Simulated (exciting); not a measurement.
**Mg K-edge absorption of MgF2, all-electron BSE**

Wanted: the near-edge spectrum and the bound core excitons at the Mg K edge of MgF2.

Main program and level: exciting sodium; X-ray absorption, core-level Bethe-Salpeter equation, exchange and statically screened direct term, Tamm-Dancoff, all-electron LAPW+lo LDA.

### Step 1. The structure

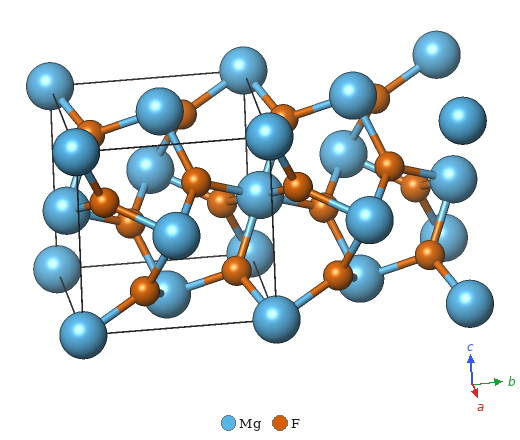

Start, viewed slightly off an axis; magnesium blue, fluorine orange. 1×2×1 cells are drawn. Bonds to atoms that aren't drawn are left out. Some periodic images of atoms are drawn too.

Structure file:

```
Mg F
1.0
     4.76150    0.00000    0.00000
     0.00000    4.76150    0.00000
     0.00000    0.00000    4.76150
Mg F
4 8
Direct
  0.00000 0.50000 0.50000
  0.50000 0.50000 0.00000
  0.50000 0.00000 0.50000
  0.00000 0.00000 0.00000
  0.34510 0.15490 0.84510
  0.15490 0.84510 0.34510
  0.84510 0.34510 0.15490
  0.65490 0.65490 0.65490
  0.65490 0.84510 0.15490
  0.84510 0.15490 0.65490
  0.15490 0.65490 0.84510
  0.34510 0.34510 0.34510
```

Differences between curves are given as r.m.s. difference over r.m.s. height.

### Step 2. Ground state

The species files are the program's own, with muffin-tin radii set in the input.

input.xml

```
<input>
  <title>MgF2</title>
  <structure speciespath="." autormt="false" epslat="1.0e-5">
    <crystal>
      <basevect>8.9979309408 0.0000000000 0.0000000000</basevect>
      <basevect>0.0000000000 8.9979309408 0.0000000000</basevect>
      <basevect>0.0000000000 0.0000000000 8.9979309408</basevect>
    </crystal>
    <species speciesfile="Mg.xml" rmt="2.068">
      <atom coord="0.0000000000 0.5000000000 0.5000000000"/>
      <atom coord="0.5000000000 0.5000000000 0.0000000000"/>
      <atom coord="0.5000000000 0.0000000000 0.5000000000"/>
      <atom coord="0.0000000000 0.0000000000 0.0000000000"/>
    </species>
    <species speciesfile="F.xml" rmt="1.499">
      <atom coord="0.3451000000 0.1549000000 0.8451000000"/>
      <atom coord="0.1549000000 0.8451000000 0.3451000000"/>
      <atom coord="0.8451000000 0.3451000000 0.1549000000"/>
      <atom coord="0.6549000000 0.6549000000 0.6549000000"/>
      <atom coord="0.6549000000 0.8451000000 0.1549000000"/>
      <atom coord="0.8451000000 0.1549000000 0.6549000000"/>
      <atom coord="0.1549000000 0.6549000000 0.8451000000"/>
      <atom coord="0.3451000000 0.3451000000 0.3451000000"/>
    </species>
  </structure>
  <groundstate do="fromscratch" xctype="LDA_PW" ngridk="3 3 3" rgkmax="6.5" gmaxvr="14" nempty="8" swidth="0.001" maxscl="100" epsengy="1e-5"/>
</input>
```

On the command line:

```bash
> OMP_NUM_THREADS=1 mpirun -n 2 exciting
```

Log:

```text
EXCITING SODIUM started
********************************************************************************
* Ground-state run starting from atomic densities                              *
********************************************************************************
+ Starting initialization                                                      +
 Lattice vectors (cartesian) :
      8.9979309408      0.0000000000      0.0000000000
      0.0000000000      8.9979309408      0.0000000000
      0.0000000000      0.0000000000      8.9979309408
 Reciprocal lattice vectors (cartesian) :
      0.6982922350      0.0000000000      0.0000000000
      0.0000000000      0.6982922350      0.0000000000
      0.0000000000      0.0000000000      0.6982922350
 Unit cell volume                           :     728.4973341927
 Brillouin zone volume                      :       0.3404957051
 Species :    1 (Mg)
     parameters loaded from                 :    Mg.xml
     name                                   :    magnesium
     nuclear charge                         :     -12.00000000
     electronic charge                      :      12.00000000
     atomic mass                            :   44305.30463000
     muffin-tin radius                      :       2.06800000
     # of radial points in muffin-tin       :     300
     atomic positions (lattice) :
       1 :   0.00000000  0.00000000  0.00000000
       2 :   0.50000000  0.00000000  0.50000000
       3 :   0.50000000  0.50000000  0.00000000
       4 :   0.00000000  0.50000000  0.50000000
 Species :    2 (F)
     parameters loaded from                 :    F.xml
     name                                   :    fluorine
     nuclear charge                         :      -9.00000000
     electronic charge                      :       9.00000000
     atomic mass                            :   34631.97043000
     muffin-tin radius                      :       1.49900000
     # of radial points in muffin-tin       :     250
     atomic positions (lattice) :
       1 :   0.34510000  0.65490000  0.34510000
       2 :   0.15490000  0.34510000  0.84510000
       3 :   0.84510000  0.84510000  0.65490000
       4 :   0.65490000  0.15490000  0.15490000
       5 :   0.65490000  0.34510000  0.65490000
       6 :   0.84510000  0.65490000  0.15490000
       7 :   0.15490000  0.15490000  0.34510000
       8 :   0.34510000  0.84510000  0.84510000
 Total number of atoms per unit cell        :      12
 Spin treatment                             :    spin-unpolarised
 Number of Bravais lattice symmetries       :      48
 Number of crystal symmetries               :      24
 k-point grid                               :       3    3    3
 Total number of k-points                   :       4
 k-point set is reduced with crystal symmetries
 R^MT_min * |G+k|_max (rgkmax)              :       6.50000000
 Species with R^MT_min                      :       2 (F)
 Maximum |G+k| for APW functions            :       4.33622415
 Maximum |G| for potential and density      :      14.00000000
 G-vector grid sizes                        :      45    45    45
 Total number of G-vectors                  :   33641
 Maximum angular momentum used for
     APW functions                          :       8
     computing H and O matrix elements      :       8
     potential and density                  :       8
     inner part of muffin-tin               :       2
 Total nuclear charge                       :    -120.00000000
 Total electronic charge                    :     120.00000000
 Total core charge                          :      24.00000000
 Total valence charge                       :      96.00000000
 Number of empty states                     :       8
 Total number of valence states             :      57
 Maximum Hamiltonian size                   :    1093
 Maximum number of plane-waves              :    1021
 Total number of local-orbitals             :      72
 Exchange-correlation type                  :       3
     Perdew-Wang, Phys. Rev. B 45, 13244 (1992)
 Smearing scheme                            :    Gaussian
 Smearing width                             :       0.00100000
 Using multisecant Broyden potential mixing
+ Ending initialization                                                        +
********************************************************************************
* Groundstate module started                                                   *
********************************************************************************
 Output level for this task is set to normal
+ Self-consistent loop started                                                 +
 Density and potential initialised from atomic data
+ SCF iteration number :    1                                                  +
 Total energy                               :     -1607.23116331
 _______________________________________________________________
 Fermi energy                               :         0.12210824
 Kinetic energy                             :      1589.32753643
 Coulomb energy                             :     -3053.20165898
 Exchange energy                            :      -134.40371901
 Correlation energy                         :        -8.95332175
 DOS at Fermi energy (states/Ha/cell)       :         0.00000000
 Electron charges :
     core                                   :        24.00000000
     core leakage                           :         0.00000028
     valence                                :        96.00000000
     interstitial                           :        12.20751005
     charge in muffin-tin spheres :
                  atom     1    Mg          :        10.45824654
                  atom     2    Mg          :        10.45824654
                  atom     3    Mg          :        10.45824654
                  atom     4    Mg          :        10.45824654
                  atom     5     F          :         8.24493798
                  atom     6     F          :         8.24493798
                  atom     7     F          :         8.24493798
                  atom     8     F          :         8.24493798
                  atom     9     F          :         8.24493798
                  atom    10     F          :         8.24493798
                  atom    11     F          :         8.24493798
                  atom    12     F          :         8.24493798
     total charge in muffin-tins            :       107.79248995
     total charge                           :       120.00000000
 Estimated fundamental gap                  :         0.34162541
        valence-band maximum at    1      0.0000  0.0000  0.0000
     conduction-band minimum at    1      0.0000  0.0000  0.0000
[... further iterations ...]
| Convergence targets achieved. Performing final SCF iteration                 +
 Total energy                               :     -1593.83670591
 _______________________________________________________________
 Fermi energy                               :         0.17108696
 Kinetic energy                             :      1592.16694515
 Coulomb energy                             :     -3044.09028997
 Exchange energy                            :      -133.01328224
 Correlation energy                         :        -8.90007885
 DOS at Fermi energy (states/Ha/cell)       :         0.00000000
 Electron charges :
     core                                   :        24.00000000
     core leakage                           :         0.00000028
     valence                                :        96.00000000
     interstitial                           :        13.59261997
     charge in muffin-tin spheres :
                  atom     1    Mg          :        10.56038522
                  atom     2    Mg          :        10.56038522
                  atom     3    Mg          :        10.56038522
                  atom     4    Mg          :        10.56038522
                  atom     5     F          :         8.02072990
                  atom     6     F          :         8.02072990
                  atom     7     F          :         8.02072990
                  atom     8     F          :         8.02072990
                  atom     9     F          :         8.02072990
                  atom    10     F          :         8.02072990
                  atom    11     F          :         8.02072990
                  atom    12     F          :         8.02072990
     total charge in muffin-tins            :       106.40738003
     total charge                           :       120.00000000
 Estimated fundamental gap                  :         0.27942778
        valence-band maximum at    1      0.0000  0.0000  0.0000
     conduction-band minimum at    1      0.0000  0.0000  0.0000
+ Self-consistent loop stopped                                                 +
 STATE.OUT is written
********************************************************************************
* Groundstate module stopped                                                   *
********************************************************************************
 Total time spent (seconds)                 :       109.36
- CAUTION! Warnings have been written in file WARNING.OUT !                    -
| EXCITING SODIUM stopped                                                      =
```

The job ended after 1.9 min (2 MPI ranks of Arm Neoverse V2, shared host).

The warnings file holds hints only, no warning.

The mesh shows a gap of 7.60 eV. Core levels (Dirac, from the valence top):

```tsv
atom	level	energy (eV)
Mg	1s1/2	-1243.7
F	1s1/2	-647.0
```

### Step 3. A richer basis for the empty states

Each species file gets more local orbitals, built from u and its energy derivative at 0.15 Ha and u at 0.9 Ha.

input.xml is that of step 2.

SPECIES.xml, added lines

```
<lo l="L">  <!-- L = 0, 1, 2 -->
  <wf matchingOrder="0" trialEnergy="0.1500" searchE="false"/>
  <wf matchingOrder="1" trialEnergy="0.1500" searchE="false"/>
  <wf matchingOrder="0" trialEnergy="0.9000" searchE="false"/>
</lo>
```

On the command line:

```bash
> OMP_NUM_THREADS=1 mpirun -n 2 exciting
```

Log:

```text
EXCITING SODIUM started
********************************************************************************
* Ground-state run starting from atomic densities                              *
********************************************************************************
+ Starting initialization                                                      +
[... lattice and species ...]
 Spin treatment                             :    spin-unpolarised
 Number of Bravais lattice symmetries       :      48
[...]
+ Self-consistent loop stopped                                                 +
 STATE.OUT is written
********************************************************************************
* Groundstate module stopped                                                   *
********************************************************************************
 Total time spent (seconds)                 :       102.36
- CAUTION! Warnings have been written in file WARNING.OUT !                    -
| EXCITING SODIUM stopped                                                      =
[key lines of the parts left out:]
Total energy                               :     -1593.84105171
Fermi energy                               :         0.17174351
```

The job ended after 1.7 min (2 MPI ranks).

Against the first ground state the total energy moves by -10 meV an atom and the gap by -0.01 eV.

(Continued in part 2 of 2.)

[Banner, clock and machine lines of the logs are left out without a mark of their own.]

[Logs are printed without paths, hosts, clocks, repeated set-up lines and the standing remarks that a program may print on its own settings, such as how far it seeks lower states.]

[Hosts, paths, dates, database ids (printed as entryN), source tags and the programs' standing remarks are cut or masked in the printed files.]
